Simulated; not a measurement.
**Ti₁₈Si: single-point calculation (part 1 of 2)**

System: Ti₁₈Si (slab, 19 atoms in the cell).
Method: DFT PBE+D3(BJ), scalar-relativistic, plane waves, PAW, PAW set soft_1, no spin polarisation.

The structure derives from a Materials Project entry. Figures and captions count atoms from 1; the log counts them from 0 in places.

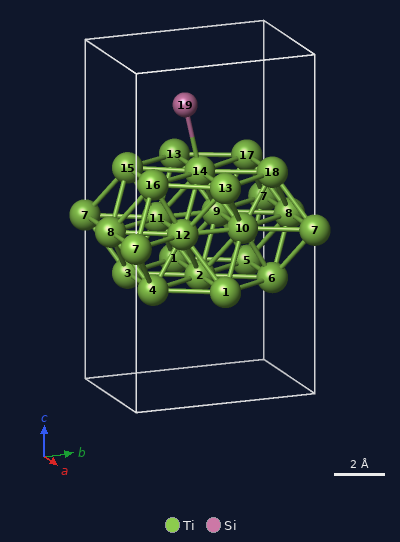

**Figure 1.** The structure (ball-and-stick view of the cell of the calculation, with the vacuum cut short, seen slightly off an axis; atoms are numbered from 1 in the order of the input).

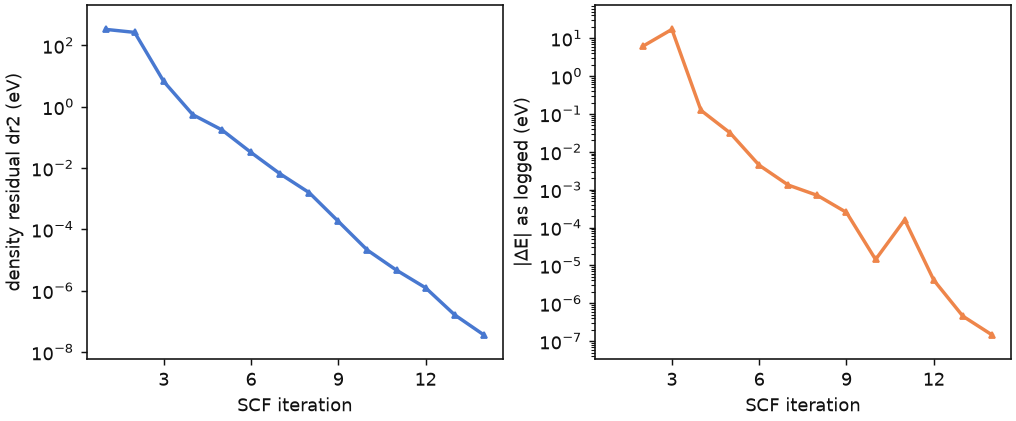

**Figure 2.** Convergence of the self-consistent field: density residual dr2 and size of the energy change against the SCF iteration. The residual falls at every step.

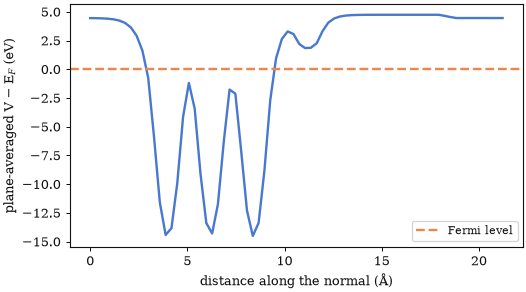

**Figure 3.** Plane average of the electrostatic potential energy of an electron across the cell, from the Fermi level. The vacuum level lies 4.75 eV above the Fermi level on the upper side and 4.46 eV on the lower.

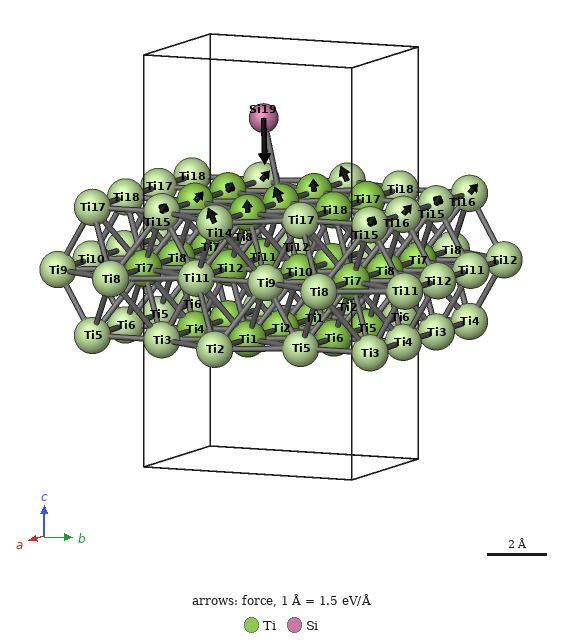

**Figure 4.** Forces on the atoms as black arrows (ball-and-stick view of the cell of the calculation, with the vacuum cut short, seen slightly off an axis; neighbours outside the cell are drawn fainter; atoms are numbered from 1 in the order of the input); the smallest are left out. The largest act on Si19 (2.43 eV/Å); Ti14 (0.88 eV/Å). The geometry is not a stationary point of this energy.

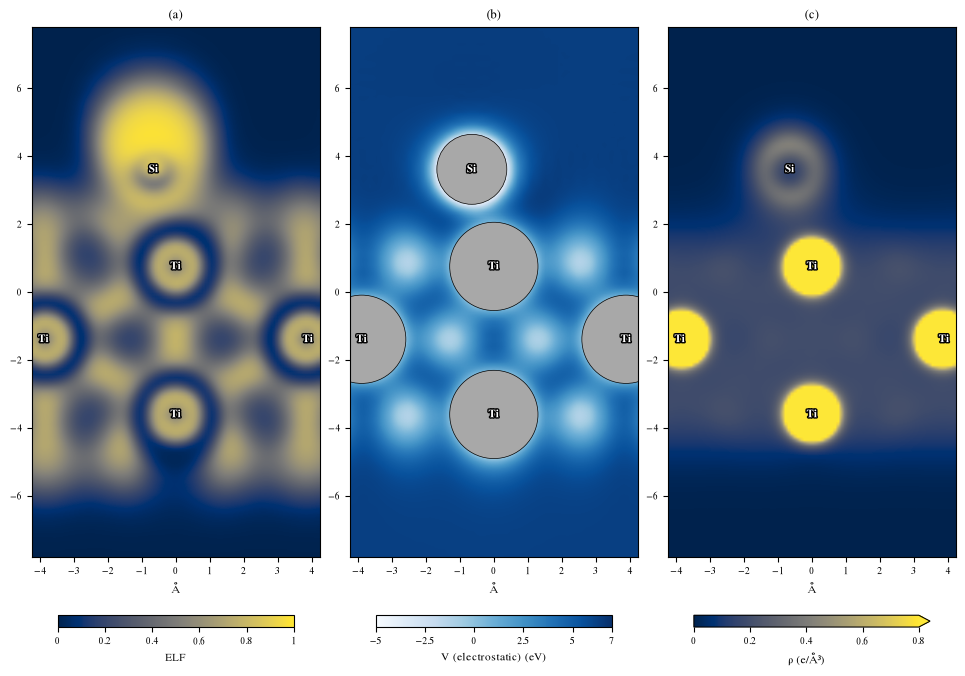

**Figure 5.** (a) ELF; (b) electrostatic potential (local pseudopotential plus Hartree) felt by an electron; (c) valence pseudo-density on the (100) plane of the calculation cell, a cut from vacuum to vacuum. Grey discs, where drawn, cover atomic cores. The section cuts through Ti and Si sites. Ti–Si (2.93 Å): ρ is about 0.2 e/Å³ halfway; the ELF is about 0.45 at the midpoint. The density dies away to nearly zero in the vacuum. The strong features right at Ti lie inside the PAW spheres (semicore, d or f shells) and say nothing about bonding. In a PAW calculation such maps are meaningful between the atoms, not at the nuclei.

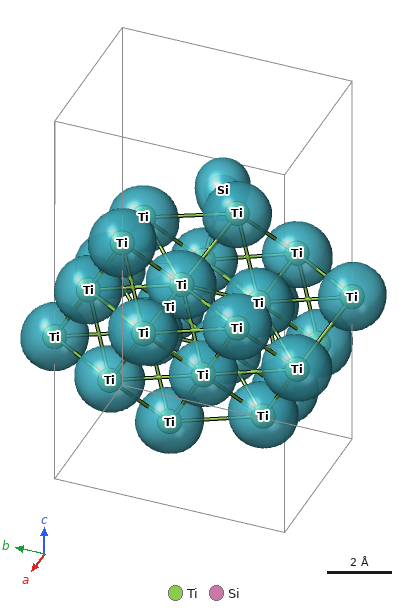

**Figure 6.** Isosurface of the valence electron density at 0.3 e/Å³ (cyan), seen at an oblique angle. Sticks mark near contacts. At this value the density breaks into separate islands; it holds about 80 % of the electrons treated as valence (semicore included). It is pinched off along the Ti–Ti (2.55 Å), Ti–Si (2.93 Å), Ti–Ti (2.59 Å) and Ti–Ti (2.79 Å) contacts. On the grid the lowest density along these lines, outside the cores, is 0.26 e/Å³ (Ti–Ti, 2.55 Å), 0.19 e/Å³ (Ti–Si, 2.93 Å), 0.24 e/Å³ (Ti–Ti, 2.59 Å) and 0.21 e/Å³ (Ti–Ti, 2.79 Å).

The input that produced these results follows, with the program's output.

## The input
```yaml
crystal:
  lattice:
    - [5.5706966049, 0.0, 0.0]
    - [0.0, 7.7847098564, 0.0]
    - [0.0, 0.0, 21.5200068025]
  atoms:
    - { symbol: Ti, position: [0.0, 0.5, 0.1858735472] }
    - { symbol: Ti, position: [0.5, 0.5, 0.1858735472] }
    - { symbol: Ti, position: [0.25, 0.1666666667, 0.1858735472] }
    - { symbol: Ti, position: [0.75, 0.1666666667, 0.1858735472] }
    - { symbol: Ti, position: [0.25, 0.8333333333, 0.1858735472] }
    - { symbol: Ti, position: [0.75, 0.8333333333, 0.1858735472] }
    - { symbol: Ti, position: [0.0, 0.0, 0.288768419] }
    - { symbol: Ti, position: [0.5, 0.0, 0.288768419] }
    - { symbol: Ti, position: [0.25, 0.6672597319, 0.2880966778] }
    - { symbol: Ti, position: [0.75, 0.6672597319, 0.2880966778] }
    - { symbol: Ti, position: [0.25, 0.3327402681, 0.2880966778] }
    - { symbol: Ti, position: [0.75, 0.3327402681, 0.2880966778] }
    - { symbol: Ti, position: [0.0, 0.5, 0.3885221775] }
    - { symbol: Ti, position: [0.5, 0.5, 0.3885221775] }
    - { symbol: Ti, position: [0.25, 0.1667007587, 0.3912641329] }
    - { symbol: Ti, position: [0.75, 0.1667007587, 0.3912641329] }
    - { symbol: Ti, position: [0.25, 0.8332992413, 0.3912641329] }
    - { symbol: Ti, position: [0.75, 0.8332992413, 0.3912641329] }
    - { symbol: Si, position: [0.5, 0.4167007587, 0.521375616] }
basis:
  ecutwfc: 420
kpoints:
  mp_grid: { grid: [5, 4, 1] }
hamiltonian:
  xc: pbe
  pseudopotentials: { kind: paw, paw: { folder: soft_1 } }
  dispersion: d3bj
scf:
  occupations: { method: gaussian, width: 0.1 }
output:
  forces: true
  eigenvalues: true
  write_density: true
  write_potential: true
  elf: true
  volumetric_format: npy
efield:
  axis: 3
  dipole_correction: true
  ramp_width: 0.04
```

Launched with:
```bash
dft run input.yaml --threads 4 --pin off --max-ram 12288MiB --backend cpu --events-out ev --progress --plain --runs-dir out
```

## Output
```
Engine: dft, aarch64-unknown-linux-gnu
Pseudopotentials: kind: paw
Pseudopotential: Ti, paw, valence charge 12, recommended cutoff 420 eV (normal), [file]
Pseudopotential: Si, paw, valence charge 4, recommended cutoff 420 eV (normal), [file]
Functional definition: PBE
  parameter kappa = 0.804
  parameter beta = 0.06672455060314922
  exchange = pbe_x(kappa = kappa, mu = beta*pi^2/3)
  correlation = pbe_c(beta = beta)
Crystal: 19 atoms, lattice volume = 933.242 Å³
Basis set: ecut = 420 eV, 18203 PW (Γ), exchange–correlation on 80×108×288 points (8 copies of the dense FFT grid, shifted against one another)
Bands: 132, of which v1, the nominal top of the filled ones, is band 110 counted from 1 (109 counted from 0)
Symmetry: 2 space group operations
Space group: Pm (ITA 6), of the structure as read, at distance tolerance 9.8e-5 Å
k-points: 9 of 20 (time reversal used)
Non-local potential: Ti, projectors of the file, l = 0: 3, l = 1: 2, l = 2: 3, l = 3: 1
Non-local potential: Si, projectors of the file, l = 0: 2, l = 1: 2, l = 2: 1
PAW form: soft (Blöchl's): semilocal exchange-correlation on the pseudo side does not see the compensation charge
PAW one-centre angular grid: Ti, 590 points (default); XC on 64 Gauss nodes
PAW one-centre angular grid: Si, 110 points (default); XC on 64 Gauss nodes
Initial density: superposition of atomic densities (neutral atoms: chi_scale 0, normalization atom)
Initial wavefunctions: pseudopotential atomic-orbital guess
Functional: x = pbe(κ = 0.804, μ = 0.2195149727645171), c = pbe(β = 0.06672455060314922)
```

Cost: the PBE+D3(BJ) single point behind this (19 atoms in its input) took 86 s (wall time) on 4 threads of Arm Neoverse V1, with a peak memory of 2.7 GiB. The host was shared with other jobs. The program was a development build.
